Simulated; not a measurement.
# Which axis? Three views of S₂Br₂

S₂Br₂, orthorhombic, space group Aea2 (No. 41), with a = 13.893 Å, b = 6.532 Å and c = 4.969 Å. The picture shows the structure after relaxing cell and atoms with PBEsol.

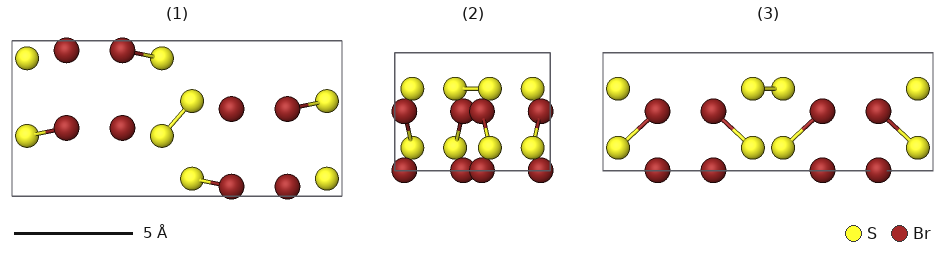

## Questions

1. Panel (1) looks down which axis?
2. Panel (2) looks down which axis?
3. Panel (3) looks down which axis?

## Answers

1. Down c: its outline is spanned by a and b (13.89 by 6.53 Å), which the scale bar confirms.
2. Down a: its outline is spanned by b and c (6.53 by 4.97 Å), which the scale bar confirms.
3. Down b: its outline is spanned by a and c (13.89 by 4.97 Å), which the scale bar confirms.

Whether S₂Br₂ takes this structure at room conditions isn't tested here.

Cost of the run (cell relaxation, PBEsol, SBr, 8 atoms, k-mesh 2×7×7, cutoff 420 eV): 6.7 min of wall time on 1 thread of AMD EPYC 7R43 (Zen 3), shared host.
